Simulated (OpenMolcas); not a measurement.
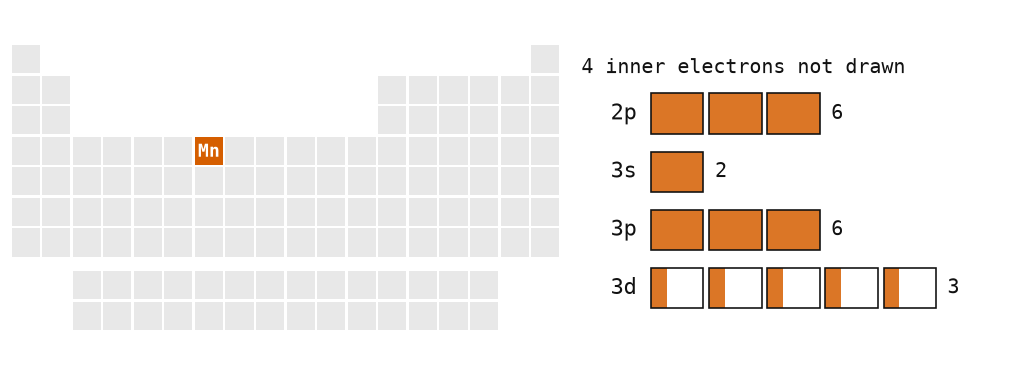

Fig. 1: Left, the place of manganese in the periodic table; right, the outer shells of the leading configuration of the lowest level: a box for each of the 2l + 1 orbitals, shaded by the share of the shell that is filled, with the electron count at the right.

## Multiconfigurational calculation, with input and output: Mn⁴⁺

- system: Mn⁴⁺, among 6 point charges of −2 e at 1.65 Å, octahedron (Oh), whose field is part of the energies.
- method: state-averaged SS-CASPT2, IPEA shift 0.25, imaginary shift 0.1 hartree, closed shells 3s 3p correlated, active space 3 electrons in the shell 3d, basis ANO-RCC-VDZP, DKH2 scalar Hamiltonian, spin-orbit coupling by RASSI with atomic mean-field integrals (OpenMolcas)

## Input file
```
&GATEWAY
Coord
1

Mn 0.0 0.0 0.0
Basis=ANO-RCC-VDZP
Group=XYZ
NoMove
AngMom=0.0 0.0 0.0
AMFI
XField
3 Angstrom 0
1.650000 0.000000 0.000000 -2.000000
0.000000 1.650000 0.000000 -2.000000
0.000000 0.000000 1.650000 -2.000000
&SEWARD
&RASSCF
FileOrb=start.orb
Symmetry=1
Spin=4
nActEl=3 0 0
Inactive=3 6
Ras2=5 0
CIRoot=10 10 1
SDav=10
CIMx=300
Iter=120 100
PrWF=0.3
OrbListing=Nothing
MaxOrb=0
>>> COPY $Project.JobIph JOB001
&RASSCF
FileOrb=start.orb
Symmetry=1
Spin=2
nActEl=3 0 0
Inactive=3 6
Ras2=5 0
CIRoot=40 40 1
SDav=40
CIMx=300
Iter=120 100
PrWF=0.3
OrbListing=Nothing
MaxOrb=0
>>> COPY $Project.JobIph JOB002
&RASSI
NrOfJobIphs=2 10 40
1 2 3 4 5 6 7 8 9 10
1 2 3 4 5 6 7 8 9 10 11 12 13 14 15 16 17 18 19 20 21 22 23 24 25 26 27
28 29 30 31 32 33 34 35 36 37 38 39 40
IphNames
JOB001
JOB002
EJob
SpinOrbit
DIPRint=1.0
SOCoupling=1000.0
Subsets=2
Property=9
'ANGMOM' 1 'ANGMOM' 2 'ANGMOM' 3 'MLTPL  1' 1 'MLTPL  1' 2 'MLTPL  1' 3
'AMFI' 1 'AMFI' 2 'AMFI' 3
SOProperty=3
'ANGMOM' 1 'ANGMOM' 2 'ANGMOM' 3
>>> COPY JOB001 $Project.JobIph
&CASPT2
Multistate=10 1 2 3 4 5 6 7 8 9 10
NoMult
Frozen=2 3
IPEA=0.25
Imaginary=0.1
MaxIter=60
WThr=0.0 0.3 0.05
PrWF=0.5
NoMix
>>> COPY JOB002 $Project.JobIph
&CASPT2
Multistate=40 1 2 3 4 5 6 7 8 9 10 11 12 13 14 15 16 17 18 19 20 21 22
23 24 25 26 27 28 29 30 31 32 33 34 35 36 37 38 39 40
NoMult
Frozen=2 3
IPEA=0.25
Imaginary=0.1
MaxIter=60
WThr=0.0 0.3 0.05
PrWF=0.5
NoMix
```

The file start.orb holds starting orbitals from an earlier step. A driver script formed the levels outside the program, from RASSI's spin-orbit matrix and the CASPT2 energies (for multi-state variants, the effective Hamiltonian), averaged over the components of each term or state. The log and the time are those of the CASPT2 step.

Command:
```bash
OMP_NUM_THREADS=1 MOLCAS_MEM=1689 MOLCAS_PROJECT=a pymolcas a.inp > a.log  # once for each step of the input, in one work folder
```

## Log (extracts)
```
--- CASPT2 ---
Orbital specifications:
      -----------------------

      Symmetry species                           1   2
                                                ag  au
      Frozen orbitals                            2   3
      Inactive orbitals                          1   3
      Active orbitals                            5   0
      Secondary orbitals                         7  13
      Deleted orbitals                           0   0
      Number of basis functions                 15  19
Type of calculation                        SS-CASPT2
      Fock operator                              state-specific
      IPEA shift                                 0.25
      Real shift                                 0.00
      Imaginary shift                            0.10
      The input orbitals will be transformed to quasi-canonical
Reference energy:       -1168.9866863207
      E2 (Non-variational):      -0.2302853829
      Shift correction:          -0.0000562485
      E2 (Variational):          -0.2303416314
      Total energy:           -1169.2170279521
      Residual norm:              0.0000001637
      Reference weight:           0.96701
      Contributions to the CASPT2 correlation energy
      Active & Virtual Only:         -0.0125499004
      One Inactive Excited:          -0.1005725302
      Two Inactive Excited:          -0.1171629523
Reference energy:       -1168.9575624723
      E2 (Non-variational):      -0.2308175123
      Shift correction:          -0.0000565830
      E2 (Variational):          -0.2308740953
      Total energy:           -1169.1884365676
      Residual norm:              0.0000003262
      Reference weight:           0.96678
      Contributions to the CASPT2 correlation energy
      Active & Virtual Only:         -0.0122090039
      One Inactive Excited:          -0.1009662519
      Two Inactive Excited:          -0.1176422565
::    CASPT2 Root  1     Total energy:  -1169.21702795
::    CASPT2 Root  2     Total energy:  -1169.18843657
::    CASPT2 Root  3     Total energy:  -1169.18843938
::    CASPT2 Root  4     Total energy:  -1169.18662634
::    CASPT2 Root  5     Total energy:  -1169.16661857
::    CASPT2 Root  6     Total energy:  -1169.16586797
::    CASPT2 Root  7     Total energy:  -1169.16514799
::    CASPT2 Root  8     Total energy:  -1169.10317087
::    CASPT2 Root  9     Total energy:  -1169.10317097
::    CASPT2 Root 10     Total energy:  -1169.10424148
--- CASPT2 ---
Orbital specifications:
      -----------------------

      Symmetry species                           1   2
                                                ag  au
      Frozen orbitals                            2   3
      Inactive orbitals                          1   3
      Active orbitals                            5   0
      Secondary orbitals                         7  13
      Deleted orbitals                           0   0
      Number of basis functions                 15  19
Type of calculation                        SS-CASPT2
      Fock operator                              state-specific
      IPEA shift                                 0.25
      Real shift                                 0.00
      Imaginary shift                            0.10
      The input orbitals will be transformed to quasi-canonical
Reference energy:       -1168.8825287027
      E2 (Non-variational):      -0.2400764808
      Shift correction:          -0.0000670795
      E2 (Variational):          -0.2401435603
      Total energy:           -1169.1226722629
      Residual norm:              0.0000004553
      Reference weight:           0.96435
      Contributions to the CASPT2 correlation energy
      Active & Virtual Only:         -0.0152136761
      One Inactive Excited:          -0.1051666035
      Two Inactive Excited:          -0.1196962012
Reference energy:       -1168.8825287027
      E2 (Non-variational):      -0.2403551156
      Shift correction:          -0.0000673212
      E2 (Variational):          -0.2404224369
      Total energy:           -1169.1229511395
      Residual norm:              0.0000004218
      Reference weight:           0.96427
      Contributions to the CASPT2 correlation energy
      Active & Virtual Only:         -0.0152160792
      One Inactive Excited:          -0.1054410220
      Two Inactive Excited:          -0.1196980144
::    CASPT2 Root  1     Total energy:  -1169.12267226
::    CASPT2 Root  2     Total energy:  -1169.12295114
::    CASPT2 Root  3     Total energy:  -1169.11781374
::    CASPT2 Root  4     Total energy:  -1169.11784208
::    CASPT2 Root  5     Total energy:  -1169.11780824
::    CASPT2 Root  6     Total energy:  -1169.10754441
::    CASPT2 Root  7     Total energy:  -1169.10145824
::    CASPT2 Root  8     Total energy:  -1169.10145072
::    CASPT2 Root  9     Total energy:  -1169.10144965
::    CASPT2 Root 10     Total energy:  -1169.08376013
::    CASPT2 Root 11     Total energy:  -1169.08403105
::    CASPT2 Root 12     Total energy:  -1169.08403225
::    CASPT2 Root 13     Total energy:  -1169.08148566
::    CASPT2 Root 14     Total energy:  -1169.08256282
::    CASPT2 Root 15     Total energy:  -1169.08233408
::    CASPT2 Root 16     Total energy:  -1169.07387263
::    CASPT2 Root 17     Total energy:  -1169.07416552
::    CASPT2 Root 18     Total energy:  -1169.06127501
::    CASPT2 Root 19     Total energy:  -1169.06092822
::    CASPT2 Root 20     Total energy:  -1169.06093342
::    CASPT2 Root 21     Total energy:  -1169.04641901
::    CASPT2 Root 22     Total energy:  -1169.04642298
::    CASPT2 Root 23     Total energy:  -1169.04585257
::    CASPT2 Root 24     Total energy:  -1169.04573571
::    CASPT2 Root 25     Total energy:  -1169.04574898
::    CASPT2 Root 26     Total energy:  -1169.04561669
::    CASPT2 Root 27     Total energy:  -1169.02116769
::    CASPT2 Root 28     Total energy:  -1169.02113062
::    CASPT2 Root 29     Total energy:  -1168.99840541
::    CASPT2 Root 30     Total energy:  -1168.99517042
```

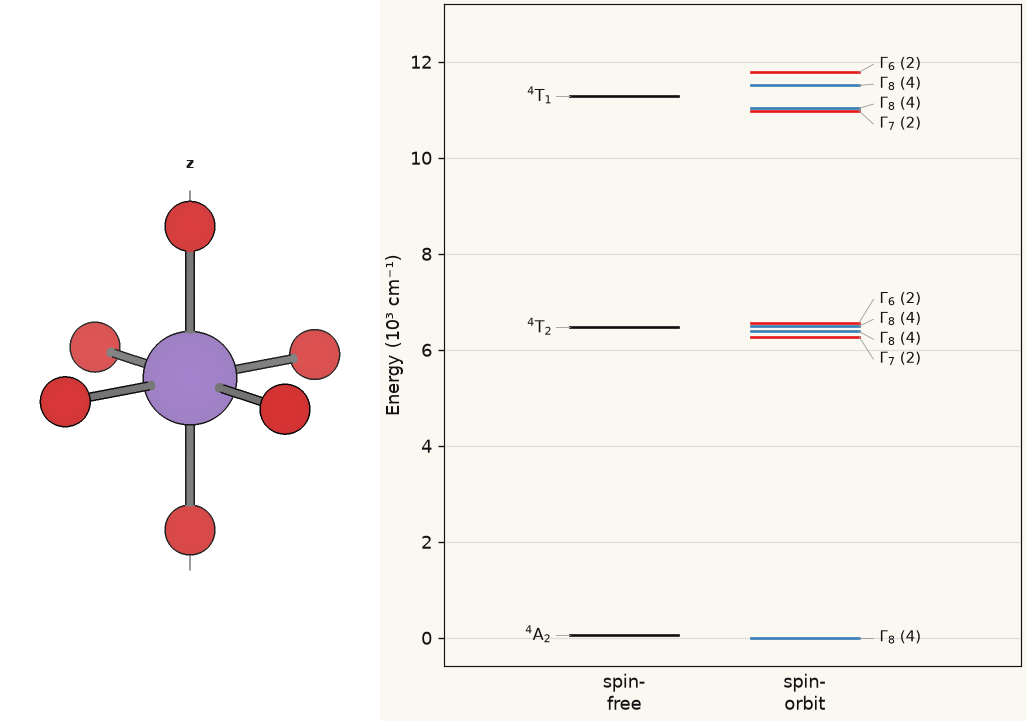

Fig. 2: Mn⁴⁺ (3d³) among 6 point charges of −2 e at 1.65 Å, arranged as: octahedron (Oh), with its levels. Labels give the representation in O, Td, D4 or D3 as the site allows (double group for half-integer spin) where it could be assigned and, in brackets, the degeneracy; spin-free states, where drawn, share the zero of the spin-orbit levels. The ground level is Γ₈, 4-fold degenerate, 100 % from states of spin multiplicity 4. The next level lies at 6,280 cm⁻¹ (Γ₇). The lowest spin-free state is ⁴A₂, from the free-ion F term; of the same spin there follow at 6,410 cm⁻¹ (⁴T₂) and 11,200 cm⁻¹ (⁴T₁) above it.

## Key numbers

- outcome: converged; degenerate states are split by up to 398 cm⁻¹
- energy of the lowest spin-free term: −1169.21703 hartree
- energy of the lowest spin-orbit level: −1169.21732 hartree
- CASPT2 correlation energy: −0.2303 hartree
- largest spread among components of a term: 397.9 cm⁻¹
- lowest reference weight: 0.958
- hardware: 1 thread of Intel Xeon (Sapphire Rapids), 64 GiB of memory available, shared host
- wall time: 2.6 s

## Notes

The components of ⁴T2, which symmetry makes degenerate, are split by 398 cm⁻¹ in CASPT2, and those of 10 more by over 50 cm⁻¹. This is an artefact; the levels of such states rest on averages and are uncertain by about as much. To bear in mind: point charges lack covalency, field too small at true ligand charges.
